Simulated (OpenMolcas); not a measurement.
## Run report: V⁴⁺, multiconfigurational calculation

V⁴⁺, among 4 point charges of −2 e at 1.87 Å, tetrahedron (Td), whose field is part of the energies. Computed at this level: state-averaged CASSCF, active space 1 electron in the shell 3d, basis ANO-RCC-VDZP, DKH2 scalar Hamiltonian, spin-orbit coupling by RASSI with atomic mean-field integrals (OpenMolcas).

Input:
```
&GATEWAY
Coord
1

V 0.0 0.0 0.0
Basis=ANO-RCC-VDZP
Group=NoSym
NoMove
AngMom=0.0 0.0 0.0
AMFI
XField
4 Angstrom 0
1.079645 1.079645 1.079645 -2.000000
1.079645 -1.079645 -1.079645 -2.000000
-1.079645 1.079645 -1.079645 -2.000000
-1.079645 -1.079645 1.079645 -2.000000
&SEWARD
&RASSCF
FileOrb=start.orb
Symmetry=1
Spin=2
nActEl=1 0 0
Inactive=9
Ras2=5
CIRoot=5 5 1
SDav=5
CIMx=300
Iter=120 100
PrWF=0.3
OrbListing=Nothing
MaxOrb=0
>>> COPY $Project.JobIph JOB001
&RASSI
NrOfJobIphs=1 5
1 2 3 4 5
IphNames
JOB001
EJob
SpinOrbit
DIPRint=1.0
SOCoupling=1000.0
Subsets=2
Property=9
'ANGMOM' 1 'ANGMOM' 2 'ANGMOM' 3 'MLTPL  1' 1 'MLTPL  1' 2 'MLTPL  1' 3
'AMFI' 1 'AMFI' 2 'AMFI' 3
SOProperty=3
'ANGMOM' 1 'ANGMOM' 2 'ANGMOM' 3
```

The file start.orb holds starting orbitals from an earlier step. A driver script formed the levels outside the program, from RASSI's spin-orbit matrix and the active-space energies, averaged over the components of each term or state.

Hardware: 1 thread of Arm Neoverse V1, 24 GiB of memory available, shared host.

Launched with:
```bash
OMP_NUM_THREADS=1 MOLCAS_MEM=1689 MOLCAS_PROJECT=a pymolcas a.inp > a.log  # once for each step of the input, in one work folder
```

Output (extracts):
```
--- SEWARD ---
Basis set label: V.ANO-RCC...5S4P2D1F.

      Electronic valence basis set:
      ------------------
      Associated Effective Charge  23.000000 au
      Associated Actual Charge     23.000000 au
      Nuclear Model: Point charge

      Shell  nPrim  nBasis  Cartesian Spherical Contaminant
         s      21       5        X
         p      15       4        X
         d      10       2                 X
         f       6       1                 X
                  Relativistic Douglas-Kroll-Hess integrals:
                    - DKH order of Hamiltonian: 2
                    - DKH order of Properties : 0
                  Atomic mean-field integrals
--- RASSCF ---
Wave function specifications:
      -----------------------------

      Number of closed shell electrons          18
      Number of electrons in active shells       1
      Max number of holes in RAS1 space          0
      Max nr of electrons in RAS3 space          0
      Number of inactive orbitals                9
      Number of active orbitals                  5
      Number of secondary orbitals              20
      Spin quantum number                      0.5
      State symmetry                             1
Orbital specifications:
      -----------------------

      Symmetry species                           1
                                                 a
      Frozen orbitals                            0
      Inactive orbitals                          9
      Active orbitals                            5
      RAS1 orbitals                              0
      RAS2 orbitals                              5
      RAS3 orbitals                              0
      Secondary orbitals                        20
      Deleted orbitals                           0
      Number of basis functions                 34
      Number of CSFs                             5
      Number of root(s) required                 5
      Iter CI   SX   CI       RASSCF       Energy    max ROT     max BLB   max BLB  Level Ln srch  Step   QN
          iter iter root      energy       change     param      element    value   shift minimum  type update
 Nr of preliminary CI iterations:   1
        1   1    7    0  -953.47253923    0.00E+00  -2.97E-01*   7  20 1 -5.29E-01*  0.23   0.00    SX    NO
        2   1    7    0  -953.74299657   -2.70E-01* -1.16E-02    9  22 1  5.10E-02*  0.37   0.00    SX    NO
        3   1    6    0  -953.74478577   -1.79E-03* -2.73E-03    7  17 1  4.85E-03*  0.36   0.00    SX    NO
        4   1    5    0  -953.74483481   -4.90E-05* -3.77E-04    9  10 1  1.81E-03*  0.36   0.00    SX    NO
        5   1    5    0  -953.74483868   -3.87E-06* -2.15E-04    8  13 1  7.85E-04*  0.36   1.57    LS   YES
        6   1    5    0  -953.74483926   -5.87E-07*  6.66E-05    8  21 1 -3.47E-04*  0.36   1.00    QN   YES
        7   1    5    0  -953.74483939   -1.26E-07*  2.34E-05    9  19 1 -7.21E-05   0.36   1.32    QN   YES
        8   1    3    0  -953.74483940   -9.24E-09   3.27E-06    5  22 1  2.55E-06   0.36   1.00    QN   YES
      Convergence after  8 iterations
        9   1    3    0  -953.74483940   -1.86E-11   3.27E-06    7  20 1  5.09E-07   0.36   1.00    QN   YES
      Natural orbitals and occupation numbers for root  1
      sym 1:   0.000000   0.000000   1.000000   0.000000   0.000000
      Natural orbitals and occupation numbers for root  2
      sym 1:   0.000000   0.000000   0.000000   1.000000  -0.000000
      Natural orbitals and occupation numbers for root  3
      sym 1:   0.000000   0.000000  -0.000000   1.000000  -0.000000
::    RASSCF root number  1 Total energy:   -953.75103886
::    RASSCF root number  2 Total energy:   -953.75103886
::    RASSCF root number  3 Total energy:   -953.74070642
::    RASSCF root number  4 Total energy:   -953.74070642
::    RASSCF root number  5 Total energy:   -953.74070642
--- RASSI ---
SPIN-FREE ENERGIES:
  (Shifted by EMIN (a.u.) =       -953.7510388573)

 SF State       Relative EMIN(au)   Rel lowest level(eV)    D:o, cm**(-1)      L_eff

     1             0.0000000000        0.0000000000              0.0000         2.0
     2             0.0000000000        0.0000000000              0.0000         2.0
     3             0.0103324326        0.2811598132           2267.7068         2.0
     4             0.0103324326        0.2811598132           2267.7068         2.0
     5             0.0103324326        0.2811598132           2267.7068         2.0
     Dipole printing threshold changed to   1.00000000E+00

++ Dipole transition strengths (spin-free states):
   -----------------------------------------------
     for osc. strength at least  1.00000000E+00

  ( Max oscillator strength is only    3.9032589149831163E-008 )
--
Eigenvalues of complex Hamiltonian:
   -----------------------------------
  (Shifted by EMIN (a.u.) =       -953.7510388573)

 SO State       Relative EMIN(au)   Rel lowest level(eV)    D:o, cm**(-1)     J-value

     1            -0.0001756619        0.0000000000              0.0000         1.1
     2            -0.0001756619        0.0000000000              0.0000         1.9
     3            -0.0001756619        0.0000000000              0.0000         1.9
     4            -0.0001756619        0.0000000000              0.0000         1.2
     5             0.0099736013        0.2761755214           2227.5058         1.8
     6             0.0099736013        0.2761755214           2227.5058         1.4
     7             0.0099736013        0.2761755214           2227.5058         1.8
     8             0.0099736013        0.2761755214           2227.5058         1.4
     9             0.0114014188        0.3150284140           2540.8755         2.0
    10             0.0114014188        0.3150284140           2540.8755         2.0
Weights of the five most important spin-orbit-free states for each spin-orbit state.

 SO State  Total energy (au)           Spin-free states, spin, and weights
 -------------------------------------------------------------------------------------------------------
    1        -0.000176       2 0.5  0.5123    1 0.5  0.4704    4 0.5  0.0111    3 0.5  0.0048    5 0.5  0.0013
    2        -0.000176       1 0.5  0.5123    2 0.5  0.4704    5 0.5  0.0102    3 0.5  0.0067    4 0.5  0.0004
    3        -0.000176       2 0.5  0.8788    1 0.5  0.1038    3 0.5  0.0108    5 0.5  0.0053    4 0.5  0.0011
    4        -0.000176       1 0.5  0.8788    2 0.5  0.1038    4 0.5  0.0104    5 0.5  0.0062    3 0.5  0.0007
    5         0.009974       5 0.5  0.6551    3 0.5  0.1643    4 0.5  0.1633    1 0.5  0.0145    2 0.5  0.0028
    6         0.009974       3 0.5  0.4915    4 0.5  0.4912    2 0.5  0.0145    1 0.5  0.0028    5 0.5  0.0000
    7         0.009974       5 0.5  0.6551    4 0.5  0.1639    3 0.5  0.1636    1 0.5  0.0145    2 0.5  0.0028
    8         0.009974       4 0.5  0.4918    3 0.5  0.4909    2 0.5  0.0145    1 0.5  0.0028    5 0.5  0.0000
    9         0.011401       5 0.5  0.3333    4 0.5  0.3333    3 0.5  0.3333    2 0.5  0.0000    1 0.5  0.0000
   10         0.011401       3 0.5  0.3333    5 0.5  0.3333    4 0.5  0.3333    1 0.5  0.0000    2 0.5  0.0000
 -------------------------------------------------------------------------------------------------------
```

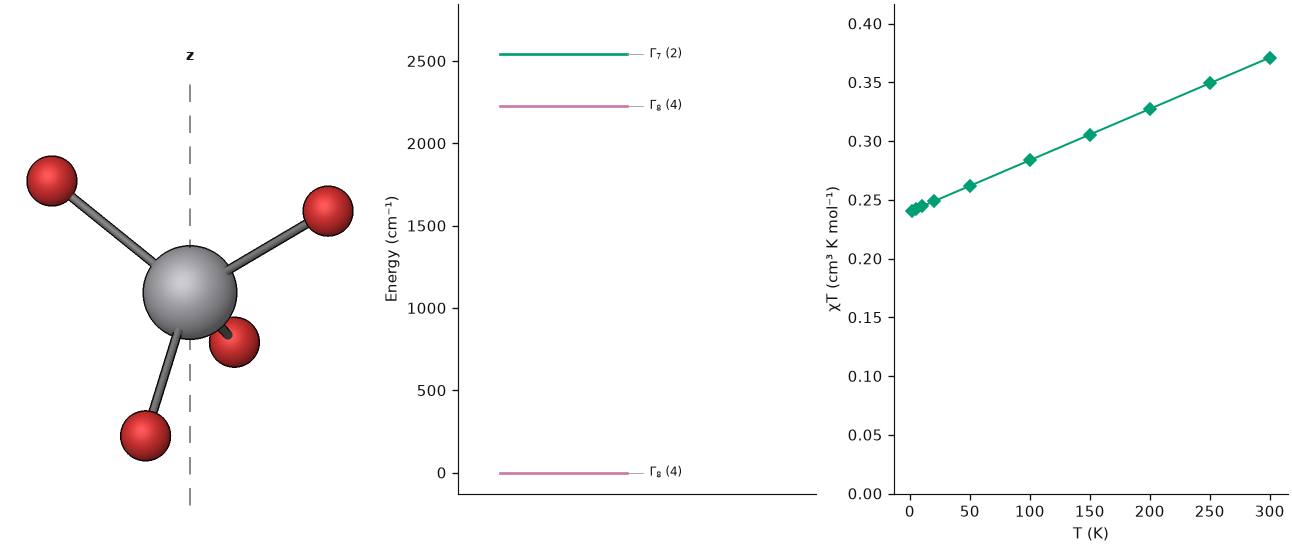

Figure 1. V⁴⁺ (3d) among 4 point charges of −2 e at 1.87 Å, arranged as: tetrahedron (Td), with its levels and susceptibility. Labels give the representation in O, Td, D4 or D3 as the site allows (double group for half-integer spin) where it could be assigned and, in brackets, the degeneracy; spin-free states, where drawn, share the zero of the spin-orbit levels. Powder susceptibility by Van Vleck's formula. The ground level is Γ₈, 4-fold degenerate, 100 % from states of spin multiplicity 2. The next level lies at 2,230 cm⁻¹ (Γ₈). χT is 0.241 cm³ K mol⁻¹ at 2 K and 0.371 at 300 K, an effective moment of 1.72 μB.

Summary:

| quantity | value |
| --- | --- |
| outcome | converged |
| energy of the lowest spin-free term | −953.75104 hartree |
| energy of the lowest spin-orbit level | −953.75121 hartree |
| largest spread among components of a term | 0.0 cm⁻¹ |
| wall time | 1.7 s |

Remarks:

Limits: point charges lack covalency, field too small at true ligand charges.
